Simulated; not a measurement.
# ZnO (P6_3mc): Cu_i (void), q = +2

One charge state (+2) of a interstitial in ZnO (P6_3mc), run in a cell of 72 host atoms with 1 Cu put in.

Program: an electronic-structure code. Level of theory: plane-wave PAW DFT, r2SCAN; relaxation and single points of a defect supercell at fixed charge in a uniform background. Results are calculated unless marked as measured.

## (1) Set-up

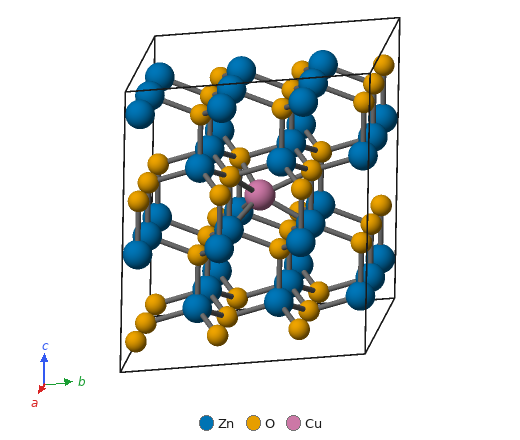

The starting structure, seen slightly off an axis (zinc blue, oxygen orange, copper pink). Bonds to atoms that aren't drawn are left out.

The cell holds 73 atoms: 36 Zn, 36 O and 1 Cu. Its edges and angles: a = 9.705 Å, b = 9.705 Å, c = 10.424 Å, α = 90.0°, β = 90.0°, γ = 120.0°. It derives from ZnO (space group P6_3mc). Nearest the centre at fractional (0.667, 0.667, 0.095): Cu73 at 0.00 Å, O68 at 2.11 Å, O60 at 2.11 Å, Zn66 at 2.11 Å, O36 at 2.11 Å, Zn58 at 2.11 Å, Zn34 at 2.11 Å, Zn65 at 2.47 Å. The cell carries charge +2.

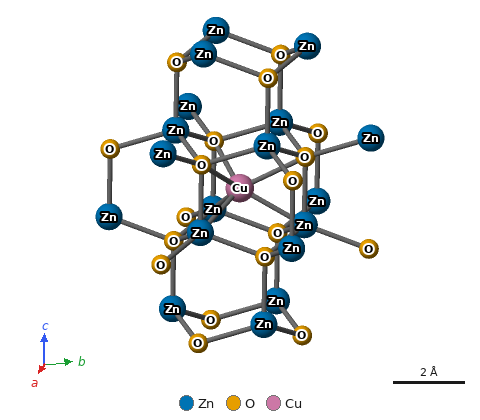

The atoms within 5 Å of the centre.

Structure file:

```xyz
73
Lattice="9.7047 0.0000 0.0000 -4.8523 8.4045 0.0000 0.0000 0.0000 10.4244" Properties=species:S:1:pos:R:3 pbc="T T T"
Zn    1.6174    0.9338    2.6083
Zn    0.0000    1.8677    0.0022
O     1.6174    0.9338    4.5862
O     0.0000    1.8677    1.9801
Zn    1.6174    0.9338    7.8205
Zn    0.0000    1.8677    5.2144
O     1.6174    0.9338    9.7984
O     0.0000    1.8677    7.1923
Zn    0.0000    3.7353    2.6083
Zn   -1.6174    4.6692    0.0022
O     0.0000    3.7353    4.5862
O    -1.6174    4.6692    1.9801
Zn    0.0000    3.7353    7.8205
Zn   -1.6174    4.6692    5.2144
O     0.0000    3.7353    9.7984
O    -1.6174    4.6692    7.1923
Zn   -1.6174    6.5368    2.6083
Zn   -3.2349    7.4707    0.0022
O    -1.6174    6.5368    4.5862
O    -3.2349    7.4707    1.9801
Zn   -1.6174    6.5368    7.8205
Zn   -3.2349    7.4707    5.2144
O    -1.6174    6.5368    9.7984
O    -3.2349    7.4707    7.1923
Zn    4.8523    0.9338    2.6083
Zn    3.2349    1.8677    0.0022
O     4.8523    0.9338    4.5862
O     3.2349    1.8677    1.9801
Zn    4.8523    0.9338    7.8205
Zn    3.2349    1.8677    5.2144
O     4.8523    0.9338    9.7984
O     3.2349    1.8677    7.1923
Zn    3.2349    3.7353    2.6083
Zn    1.6174    4.6692    0.0022
O     3.2349    3.7353    4.5862
O     1.6174    4.6692    1.9801
Zn    3.2349    3.7353    7.8205
Zn    1.6174    4.6692    5.2144
O     3.2349    3.7353    9.7984
O     1.6174    4.6692    7.1923
Zn    1.6174    6.5368    2.6083
Zn    0.0000    7.4707    0.0022
O     1.6174    6.5368    4.5862
O     0.0000    7.4707    1.9801
Zn    1.6174    6.5368    7.8205
Zn    0.0000    7.4707    5.2144
O     1.6174    6.5368    9.7984
O     0.0000    7.4707    7.1923
Zn    8.0872    0.9338    2.6083
Zn    6.4698    1.8677    0.0022
O     8.0872    0.9338    4.5862
O     6.4698    1.8677    1.9801
Zn    8.0872    0.9338    7.8205
Zn    6.4698    1.8677    5.2144
O     8.0872    0.9338    9.7984
O     6.4698    1.8677    7.1923
Zn    6.4698    3.7353    2.6083
Zn    4.8523    4.6692    0.0022
O     6.4698    3.7353    4.5862
O     4.8523    4.6692    1.9801
Zn    6.4698    3.7353    7.8205
Zn    4.8523    4.6692    5.2144
O     6.4698    3.7353    9.7984
O     4.8523    4.6692    7.1923
Zn    4.8523    6.5368    2.6083
Zn    3.2349    7.4707    0.0022
O     4.8523    6.5368    4.5862
O     3.2349    7.4707    1.9801
Zn    4.8523    6.5368    7.8205
Zn    3.2349    7.4707    5.2144
O     4.8523    6.5368    9.7984
O     3.2349    7.4707    7.1923
Cu    3.2349    5.6030    0.9911
```

The host's dielectric constants go in as inputs: (5.30, 5.30, 5.34) for the electrons alone, (10.07, 10.07, 10.93) with the ions, from a response run on this crystal (DFPT, PBEsol) at that run's own cell.

The cell's shortest repeat is 9.7 Å.

The total moment is held at 1 μB.

## (2) Relaxing the atoms, r2SCAN

Each atom starts 0.05 Å or so off its site in a random direction: a symmetric start keeps its symmetry, and would miss off-centre moves and Jahn–Teller distortions. Forces are taken at one point at (¼, ¼, ¼). The cell holds 2 electrons fewer than the neutral one, with a uniform background that keeps it neutral on the whole. The electron count is odd, so at least one spin is unpaired; this run locks the moment at 1 μB.

Contents of qp2_M1.relax/input.yaml:

```yaml
crystal:
  lattice:
    - [3.23489549, 0.0, 0.0]
    - [-1.61744775, 2.80150168, 0.0]
    - [0.0, 0.0, 5.2122085]
  atoms:
    - { symbol: Zn, position: [0.66666667, 0.33333333, 0.50041752] }
    - { symbol: Zn, position: [0.33333333, 0.66666667, 0.00041752] }
    - { symbol: O, position: [0.66666667, 0.33333333, 0.87989248] }
    - { symbol: O, position: [0.33333333, 0.66666667, 0.37989248] }
  supercell: [3, 3, 2]
  defects:
    - { interstitial: { symbol: Cu, position: [0.666667, 0.666667, 0.095078] } }
total_charge: 2
basis:
  ecutwfc: 500
  xc_grid: 2
hamiltonian:
  xc: r2scan
  pseudopotentials: { kind: paw, paw: { folder: soft_1 } }
kpoints:
  mp_grid: { grid: [1, 1, 1], shift: [0.25, 0.25, 0.25] }
magnetization:
  spin_polarized: true
  initial_magnetization: 1
  spin_locking: { lock_magnetization: hard }
scf:
  occupations: { method: fixed }
  max_iter: 80
output:
  forces: true
  charged_corrections: { epsilon: [5.3, 5.3, 5.34], static_epsilon: [10.07, 10.07, 10.93] }
relax:
  f_tol: 0.02
  max_steps: 80
  random_displacement: { amplitude: 0.05, seed: 5910 }
checkpoint:
  write: "../qp2_M1.relax.run"
  compress: false
  write_wavefunctions: true
  write_every: 100000
```

Command:

```sh
> dft run input.yaml --threads 4 --pin off --max-ram 15073MiB --backend cpu --events-out ev --progress --plain --runs-dir out
```

Numbers of over 12 decimals in the logs are rounded to 6 here.

Output:

```text
[... repeated set-up lines and file paths are left out, and long positions are rounded to six places ...]
Warning: This run holds its total moment fixed (magnetization.spin_locking.lock_magnetization: hard) and mixes its density by anderson or broyden (scf.mixing.algorithm, typed or taken by auto). [...]
Engine: dft, aarch64-unknown-linux-gnu
Pseudopotentials: kind: paw
Pseudopotential: Zn, paw, valence charge 12, recommended cutoff 500 eV (meta_gga), soft_1/Zn.paw
Pseudopotential: O, paw, valence charge 6, recommended cutoff 500 eV (meta_gga), soft_1/O.paw
Pseudopotential: Cu, paw, valence charge 19, recommended cutoff 500 eV (meta_gga), soft_1/Cu.paw
Functional definition: r2SCAN
  parameter k0 = 0.174
  parameter k1 = 0.065
  parameter a1 = 4.9479
  exchange = r2scan_x(k0 = k0, k1 = k1, a1 = a1)
  correlation = r2scan_c
Crystal: 73 atoms, lattice volume = 850.248 Å³
Basis set: ecut = 500 eV, 21561 PW (Γ), exchange–correlation on 144×144×160 points (8 copies of the dense FFT grid, shifted against one another)
Bands: 406, of which v1, the nominal top of the filled ones, is band 333 counted from 1 (332 counted from 0)
Symmetry: 1 space group operations
k-points: 1
Non-local potential: Zn, projectors of the file, l = 0: 2, l = 1: 2, l = 2: 3, l = 3: 1
Non-local potential: O, projectors of the file, l = 0: 2, l = 1: 2, l = 2: 1
Non-local potential: Cu, projectors of the file, l = 0: 3, l = 1: 2, l = 2: 3, l = 3: 1
PAW form: soft (Blöchl's): semilocal exchange-correlation on the pseudo side does not see the compensation charge
PAW frozen core: Zn, regenerated for the run's functional (the file was generated under x = pbe(κ = 0.804, μ = 0.219515), c = pbe(β = 0.066725))
PAW frozen core: O, regenerated for the run's functional (the file was generated under x = pbe(κ = 0.804, μ = 0.219515), c = pbe(β = 0.066725))
PAW frozen core: Cu, regenerated for the run's functional (the file was generated under x = pbe(κ = 0.804, μ = 0.219515), c = pbe(β = 0.066725))
PAW one-centre angular grid: Zn, 590 points (default); XC on 160 Gauss nodes
PAW one-centre angular grid: O, 302 points (default); XC on 160 Gauss nodes
PAW one-centre angular grid: Cu, 590 points (default); XC on 160 Gauss nodes
Initial density: superposition of atomic densities (chi_scale 0.1, normalization cell, long waves kept (reshape's long-wave potential 0.31 eV rms))
Starting moments: Σ|m| = 1 μB on 73 of 73 sites
Initial wavefunctions: pseudopotential atomic-orbital guess
Functional: x = r2scan, c = r2scan; τ floored in thin density (d = 2e-4 eV/Å³)
SCF iter   1: F=—  HF=-146884.921316 eV  |F-HF|=—  |Δ(HF+E_count)|=         —  Δρ=7.00e-2 (↑6.83e-2 ↓7.00e-2)  dr2=8.97e1  dr2_τ=3.54e-1  dr2_m=4.66e-2  M=1.000 μB ∫|m|=1.064 μB  β_m=1.20  ethr=3.10e-3  ⟨swp⟩=4.0  Hψ=2954  notcnv=0  defer=142
preconditioner: auto → Resta (q_TF=auto, 2.619 Å⁻¹)  ε∞=5.8  [insulator: Δε(μ)=0.076 eV  Ē_g=14.905 eV  n_scr=242 (ndim 8)  ℏωp=32.6 eV  f_vac=0.000  ε∞_Penn≈5.8]
spin=Collinear: Resta preconditioning applied to the charge; magnetization (m = ρ↑ − ρ↓) channel mixes plain (no charge-response kernel on spin).
SCF iter   2: F=—  HF=-146863.894944 eV  |F-HF|=—  |Δ(HF+E_count)|=    2.10e1  Δρ=3.63e-2 (↑3.63e-2 ↓3.55e-2)  dr2=2.83e1  dr2_τ=9.75e-2  dr2_m=2.70e-3  M=1.000 μB ∫|m|=1.195 μB  β_m=1.20  ethr=3.10e-3  ⟨swp⟩=2.0  Hψ=1560  notcnv=0  defer=140  κ⁻¹=1.0e0(r=1)
SCF iter   3: F=—  HF=-146859.715191 eV  |F-HF|=—  |Δ(HF+E_count)|=    4.18e0  Δρ=9.50e-3 (↑9.31e-3 ↓9.50e-3)  dr2=3.42e0  dr2_τ=1.79e-2  dr2_m=1.78e-3  M=1.000 μB ∫|m|=1.241 μB  β_m=1.20  ethr=3.10e-3  ⟨swp⟩=2.0  Hψ=1455  notcnv=0  defer=141  κ⁻¹=1.6e-2(r=2)
SCF iter   4: F=—  HF=-146859.183219 eV  |F-HF|=—  |Δ(HF+E_count)|=   5.32e-1  Δρ=5.28e-3 (↑4.78e-3 ↓5.28e-3)  dr2=6.46e-1  dr2_τ=8.56e-3  dr2_m=4.81e-3  M=1.000 μB ∫|m|=1.223 μB  β_m=1.20  ethr=5.14e-4  ⟨swp⟩=2.0  Hψ=1517  notcnv=0  defer=143  κ⁻¹=9.5e-3(r=3)
SCF iter   5: F=—  HF=-146859.675194 eV  |F-HF|=—  |Δ(HF+E_count)|=   4.92e-1  Δρ=9.58e-3 (↑4.45e-3 ↓9.58e-3)  dr2=1.08e0  dr2_τ=3.57e-3  dr2_m=9.70e-2  M=1.000 μB ∫|m|=1.250 μB  β_m=1.20  ethr=9.71e-5  ⟨swp⟩=3.0  Hψ=1306  notcnv=0  defer=143  κ⁻¹=7.0e-3(r=4)
SCF iter   6: F=—  HF=-146859.675847 eV  |F-HF|=—  |Δ(HF+E_count)|=   6.54e-4  Δρ=9.81e-3 (↑4.48e-3 ↓9.81e-3)  dr2=1.13e0  dr2_τ=3.71e-3  dr2_m=1.04e-1  M=1.000 μB ∫|m|=1.250 μB  β_m=1.20  ethr=9.71e-5  ⟨swp⟩=1.0  Hψ=674  notcnv=0  defer=142  κ⁻¹=1.7e-6(r=5)
SCF iter   7: F=—  HF=-146859.797356 eV  |F-HF|=—  |Δ(HF+E_count)|=   1.22e-1  Δρ=2.76e-3 (↑2.51e-3 ↓2.76e-3)  dr2=1.11e-1  dr2_τ=1.33e-3  dr2_m=2.23e-3  M=1.000 μB ∫|m|=1.244 μB  β_m=1.20  ethr=9.71e-5  ⟨swp⟩=3.0  Hψ=1304  notcnv=0  defer=143  κ⁻¹=5.6e-7(r=6)
SCF iter   8: F=—  HF=-146859.774874 eV  |F-HF|=—  |Δ(HF+E_count)|=   2.25e-2  Δρ=3.54e-3 (↑8.21e-4 ↓3.54e-3)  dr2=1.36e-1  dr2_τ=5.88e-4  dr2_m=2.06e-2  M=1.000 μB ∫|m|=1.231 μB  β_m=1.20  ethr=1.67e-5  ⟨swp⟩=2.0  Hψ=1519  notcnv=0  defer=143  κ⁻¹=4.7e-7(r=7)
SCF iter   9: F=—  HF=-146859.774432 eV  |F-HF|=—  |Δ(HF+E_count)|=   4.42e-4  Δρ=3.18e-3 (↑5.42e-4 ↓3.18e-3)  dr2=8.91e-2  dr2_τ=2.52e-4  dr2_m=1.85e-2  M=1.000 μB ∫|m|=1.222 μB  β_m=1.20  ethr=1.67e-5  ⟨swp⟩=2.0  Hψ=678  notcnv=0  defer=143  κ⁻¹=3.4e-7(r=8)
SCF iter  10: F=—  HF=-146859.777502 eV  |F-HF|=—  |Δ(HF+E_count)|=   3.07e-3  Δρ=3.01e-3 (↑6.02e-4 ↓3.01e-3)  dr2=9.01e-2  dr2_τ=1.80e-4  dr2_m=1.35e-2  M=1.000 μB ∫|m|=1.223 μB  β_m=1.20  ethr=1.34e-5  ⟨swp⟩=2.0  Hψ=678  notcnv=0  defer=143  κ⁻¹=6.9e-7(r=8)
SCF iter  11: F=—  HF=-146859.779336 eV  |F-HF|=—  |Δ(HF+E_count)|=   1.83e-3  Δρ=2.18e-3 (↑3.52e-4 ↓2.18e-3)  dr2=4.61e-2  dr2_τ=9.21e-5  dr2_m=7.46e-3  M=1.000 μB ∫|m|=1.226 μB  β_m=1.20  ethr=1.34e-5  ⟨swp⟩=2.0  Hψ=678  notcnv=0  defer=139  κ⁻¹=4.8e-6(r=8)
SCF iter  12: F=—  HF=-146859.779970 eV  |F-HF|=—  |Δ(HF+E_count)|=   6.34e-4  Δρ=1.05e-3 (↑2.14e-4 ↓1.05e-3)  dr2=1.13e-2  dr2_τ=2.73e-5  dr2_m=1.65e-3  M=1.000 μB ∫|m|=1.228 μB  β_m=1.20  ethr=6.93e-6  ⟨swp⟩=2.0  Hψ=686  notcnv=0  defer=143  κ⁻¹=4.0e-6(r=8)
SCF iter  13: F=—  HF=-146859.779493 eV  |F-HF|=—  |Δ(HF+E_count)|=   4.77e-4  Δρ=4.09e-4 (↑9.11e-5 ↓4.09e-4)  dr2=1.67e-3  dr2_τ=5.83e-6  dr2_m=2.61e-4  M=1.000 μB ∫|m|=1.229 μB  β_m=1.20  ethr=1.69e-6  ⟨swp⟩=1.0  Hψ=674  notcnv=0  defer=138  κ⁻¹=5.1e-6(r=8)
SCF iter  14: F=—  HF=-146859.780133 eV  |F-HF|=—  |Δ(HF+E_count)|=   6.40e-4  Δρ=9.12e-5 (↑6.28e-5 ↓9.12e-5)  dr2=1.05e-4  dr2_τ=6.95e-7  dr2_m=8.70e-6  M=1.000 μB ∫|m|=1.231 μB  β_m=1.20  ethr=2.51e-7  ⟨swp⟩=2.0  Hψ=1047  notcnv=0  defer=138  κ⁻¹=8.3e-6(r=8)
[...]
SCF iter   4: F=—  HF=-146862.672425 eV  |F-HF|=—  |Δ(HF+E_count)|=   1.08e-4  Δρ=6.95e-5 (↑6.95e-5 ↓6.30e-5)  dr2=5.89e-5  dr2_τ=5.25e-7  dr2_m=4.18e-6  M=1.000 μB ∫|m|=1.145 μB  β_m=1.20  ethr=9.26e-8  ⟨swp⟩=2.0  Hψ=1333  notcnv=0  defer=134  κ⁻¹=1.1e-2(r=3)
SCF iter   5: F=—  HF=-146862.673169 eV  |F-HF|=—  |Δ(HF+E_count)|=   7.43e-4  Δρ=2.03e-5 (↑2.02e-5 ↓2.03e-5)  dr2=1.21e-5  dr2_τ=8.65e-8  dr2_m=2.10e-8  M=1.000 μB ∫|m|=1.145 μB  β_m=1.20  ethr=8.85e-9  ⟨swp⟩=2.0  Hψ=1333  notcnv=0  defer=134  κ⁻¹=7.0e-4(r=4)
SCF iter   6: F=—  HF=-146862.673172 eV  |F-HF|=—  |Δ(HF+E_count)|=   3.22e-6  Δρ=1.13e-5 (↑1.11e-5 ↓1.13e-5)  dr2=5.00e-6  dr2_τ=2.34e-8  dr2_m=8.61e-9  M=1.000 μB ∫|m|=1.145 μB  β_m=1.20  ethr=1.82e-9  ⟨swp⟩=2.0  Hψ=1293  notcnv=0  defer=134  κ⁻¹=8.9e-5(r=5)
SCF iter   7: F=—  HF=-146862.673172 eV  |F-HF|=—  |Δ(HF+E_count)|=   4.48e-7  Δρ=4.67e-6 (↑3.45e-6 ↓4.67e-6)  dr2=4.18e-7  dr2_τ=4.19e-9  dr2_m=2.87e-8  M=1.000 μB ∫|m|=1.145 μB  β_m=1.20  ethr=7.53e-10  ⟨swp⟩=2.0  Hψ=1342  notcnv=0  defer=134  κ⁻¹=2.8e-5(r=6)
SCF iter   8: F=—  HF=-146862.673172 eV  |F-HF|=—  |Δ(HF+E_count)|=   2.47e-8  Δρ=3.98e-6 (↑3.20e-6 ↓3.98e-6)  dr2=1.55e-7  dr2_τ=1.60e-9  dr2_m=4.22e-9  M=1.000 μB ∫|m|=1.145 μB  β_m=1.20  ethr=1.50e-11  ⟨swp⟩=4.0  Hψ=2199  notcnv=0  κ⁻¹=1.1e-5(r=7)
SCF iter   9: F=-146862.673172 eV  HF=-146862.673172 eV  |F-HF|=6.55e-8  |Δ(HF+E_count)|=   9.51e-8  Δρ=2.52e-6 (↑2.47e-6 ↓2.52e-6)  dr2=8.44e-8  dr2_τ=6.92e-10  dr2_m=2.39e-10  M=1.000 μB ∫|m|=1.145 μB  ethr=1.50e-11  ⟨swp⟩=3.0  Hψ=2140  notcnv=0
SCF 14 converged in 9 iterations: F = -146862.673172 eV  dr2 = 8.44e-8
relax step  14: F+E_penalty+E_count = -146862.67317243 eV  Δ(F+E_penalty+E_count) = -5.211e-4 eV  max|allowed force component| = 1.015e-2 eV/Å  Δτ_max = 0.0086 Å  (9 SCF iters, accepted)
NSCF: frozen V_eff on 1 k-points
the band table was solved once a step of the walk had ended and its energy, with any forces and stress, was formed, with the checks that follow a solve (3114 applications of the Hamiltonian). They found nothing against the state; [...]
iter 1 solved again at ethr=1.27e-11 eV; its pass at ethr=3.10e-3 eV (dr2=8.45e-8 eV) is discarded
SCF iter   1: F=—  HF=-146862.673172 eV  |F-HF|=—  |Δ(HF+E_count)|=         —  Δρ=2.52e-6 (↑2.47e-6 ↓2.52e-6)  dr2=8.43e-8  dr2_τ=6.91e-10  dr2_m=2.39e-10  M=1.000 μB ∫|m|=1.145 μB  β_m=1.20  ethr=1.27e-11  ⟨swp⟩=1.0  Hψ=2254  notcnv=0
SCF iter   2: F=-146862.673172 eV  HF=-146862.673172 eV  |F-HF|=3.52e-8  |Δ(HF+E_count)|=   3.64e-8  Δρ=1.93e-6 (↑1.84e-6 ↓1.93e-6)  dr2=5.28e-8  dr2_τ=4.01e-10  dr2_m=4.88e-11  M=1.000 μB ∫|m|=1.145 μB  ethr=1.27e-11  ⟨swp⟩=3.0  Hψ=1493  notcnv=0
SCF 15 converged in 2 iterations: F = -146862.673172 eV  dr2 = 5.28e-8
NSCF: frozen V_eff on 1 k-points
the band table was solved once a step of the walk had ended and its energy, with any forces and stress, was formed, with the checks that follow a solve (2276 applications of the Hamiltonian). They found nothing against the state; [...]
SCF converged after 2 iterations
Stability not checked: this state was not tested for a lower state beside it, because the mixer in use, unlike msr1, does not test its closes by its own steps (another_mixer; see scf.mixing.algorithm and scf.lower_state_search)
Magnetization: 1.0000 μB (333.0000 up, 332.0000 down)
Absolute magnetization: 1.1445 μB (∫|ρ↑−ρ↓|, with the PAW one-centre terms)
Spin contamination: 0.0022 ħ² per cell (⟨S²⟩ above its minimum at these occupations)
Per-site moments (μB) at R_I (Å): [(0.00013943, 0.810748), (0.000256249, 0.805836), (0.00031466, 0.808916), [... 70 left out ...]
Free energy (F): -146862.673172 eV
Harris-Foulkes:  -146862.673172 eV  (|F-HF|=3.52e-8)
Internal energy: -146862.673172 eV  (E = F + TS)
E sigma→0 (E₀):  -146862.673172 eV
Fermi energy:    7.028405 (↑ 7.018904, ↓ 7.028405) eV
--- Per-component energies (eV) ---
  E_band       = 449.656379
  E_kinetic    = 11574.794333
  E_local      = -86151.689953  (includes V_loc(G=0)·N_el)
  E_nonlocal   = 32695.042575
  E_hartree    = 32891.799376
  E_xc         = -5091.476397
  E_vxc        = -5553.018222  (∫ρ·V_xc dr)
  E_paw        = -76822.660791  (= ΣΔE_a)
  E_vpaw       = -18225.842959  (= ΣTr[D̂ρ^β])
  E_aug_tail   = 0.012176  (compensation charges beyond the density's cutoff)
  E_vtau       = 326.764584  (kinetic-family band-sum trace: ∫τ·v_τ [+ j·A + Jᵃ·Aᵃ] dr)
  E_ewald      = -55950.469298
  E_core_change = -8.025194  (= ΣΔE_core)
  E_smearing   = -0.000000  (= −TS)
  E_closure    = -0.000000  (closes the sum)
  E_deformation_potential = 28.876666  (in the stress; not in F)
  Σ components = -146862.673172   (vs F -146862.673172, Δ=0.00e0)
--- Forces (eV/Å), atoms counted from 1 ---
  atom   1  Zn    -0.00148278     0.00043514    -0.00037459
  atom   2  Zn     0.00164414     0.00079695    -0.00262929
  [... 30 atoms left out ...]
  atom  33  Zn    -0.00156350     0.00031995    -0.00099959
  atom  34  Zn     0.00028554     0.00037535     0.00189515
  [... 1 atom left out ...]
  atom  36  O      0.00246699    -0.00230920     0.00430999
  [... 4 atoms left out ...]
  atom  41  Zn     0.00264504    -0.00251785    -0.00167221
  [... 16 atoms left out ...]
  atom  58  Zn     0.00089284     0.00300670    -0.00033271
  [... 1 atom left out ...]
  atom  60  O     -0.00266003    -0.00166800     0.00998287
  [... 4 atoms left out ...]
  atom  65  Zn    -0.00028342    -0.00156684    -0.00096987
  atom  66  Zn     0.00235148    -0.00279927    -0.00339986
  [... 1 atom left out ...]
  atom  68  O     -0.00123786     0.00026462     0.00170352
  [... 4 atoms left out ...]
  atom  73  Cu     0.00286486    -0.00171146    -0.00495104
  max |Σ_I F_I| component: 1.24e-2 eV/Å
--- Charged-cell corrections in eV (Makov–Payne, q = +2.000 e, ε = [10.070, 10.070, 10.930]) ---
  F (periodic)     = -146862.673172  (uncorrected; the corrections below are reported, never added to it)
  E_corr1          = +0.837245  (monopole, q²α_M/2ε̄L, of the cell on which ε is isotropic)
  F Makov-Payne    = -146861.835927  (F + E_corr1; no measured alignment; for a localised charge, not one spread in a band: unchecked)
  no potential alignment in this run, which stands beside a crystal: run the host's input off dft write-host-input, and read the two finished runs by dft place-levels (neither reads a slab, a wire or a sheet, whose cell leaves a vacuum)
--- Band table (eV) ---
  k-point 0 ↑: bands = ["-109.7358", "-66.3516", "-65.3009", "-65.0208", [... 398 left out ...] "17.9275", "17.9898", "18.0660", "18.1422"]
  k-point 0 ↓: bands = ["-108.7064", "-64.6530", "-64.5541", "-64.5041", [... 398 left out ...] "17.9327", "17.9974", "18.0724", "18.1482"]
--- Relaxed structure (14 steps of the walk, 12 accepted, 0 SCFs on fresh bases) ---
  F+E_penalty+E_count = -146862.67317243 eV   max|allowed force component| = 1.015e-2 eV/Å
  atoms:
    - { symbol: Zn, position: [0.222017, 0.111984, 0.250581] }
    - { symbol: Zn, position: [0.112734, 0.221272, 0.001005] }
    [... 30 atoms left out ...]
    - { symbol: Zn, position: [0.542684, 0.430023, 0.262337] }
    - { symbol: Zn, position: [0.416111, 0.528338, -0.016948] }
    [... 1 atom left out ...]
    - { symbol: O, position: [0.445786, 0.556003, 0.186868] }
    [... 4 atoms left out ...]
    - { symbol: Zn, position: [0.550356, 0.784680, 0.264036] }
    [... 16 atoms left out ...]
    - { symbol: Zn, position: [0.785120, 0.547292, -0.018994] }
    [... 1 atom left out ...]
    - { symbol: O, position: [0.764921, 0.569106, 0.183112] }
    [... 4 atoms left out ...]
    - { symbol: Zn, position: [0.903836, 0.791672, 0.262358] }
    - { symbol: Zn, position: [0.805261, 0.918522, -0.016114] }
    [... 1 atom left out ...]
    - { symbol: O, position: [0.778776, 0.889543, 0.187120] }
    [... 4 atoms left out ...]
    - { symbol: Cu, position: [0.661294, 0.672728, 0.094579] }
```

Elapsed: 18 min, on 4 threads of Arm Neoverse V2, shared host; peak memory 5.2 GiB; 72 min of CPU time.

(Part 1 of 2 ends here.)

[Logs are printed without paths, hosts, clocks, repeated set-up lines and the standing remarks that a program may print on its own settings, such as how far it seeks lower states.]

[Hosts, paths, dates, database ids (printed as entryN), source tags and the programs' standing remarks are cut or masked in the printed files.]

[A defect's name tells the site on which it was built; relaxed atoms can leave that site.]

[For some hosts the program warned that the k-mesh of the response run may be too coarse for force constants and the static dielectric constant; such warnings are not shown here.]
